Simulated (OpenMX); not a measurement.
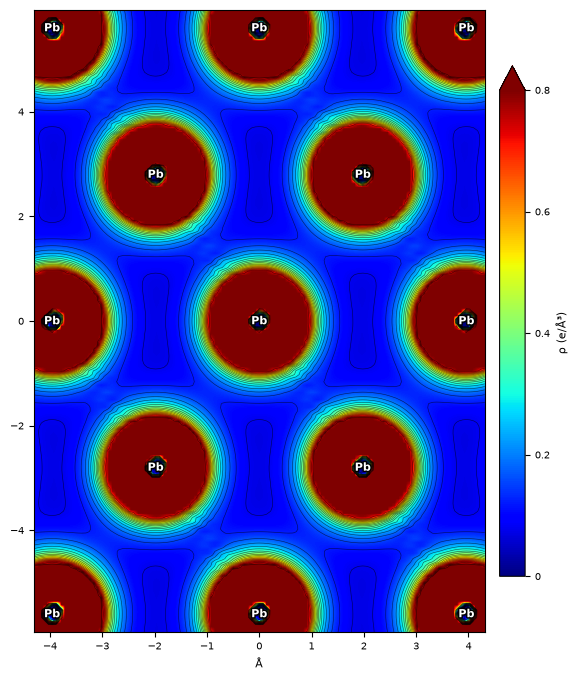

*Pb. Valence pseudo-density on the (11̄0) plane of the conventional cell.*

Space group Im-3m; a structure from a database of computed crystals, not necessarily the ambient phase; computed pressure about −3 GPa in this cell.

The calculation used OpenMX 3.8.5, OpenMX Kohn-Sham DFT of a periodic cell, LDA, OpenMX 2013 LDA set.

Core electrons are replaced by pseudopotentials, and the valence fields are smoothed inside the atomic spheres.

### Interpret the plot.

The section cuts through Pb sites.
Pb–Pb (3.43 Å): ρ is about 0.13 e/Å³ halfway.
Between the atoms the lowest density in this plane is 0.07 e/Å³.

The OpenMX run behind this took 68 s (wall time) on one thread of Arm Neoverse V1. The host was shared, so the time is rough.
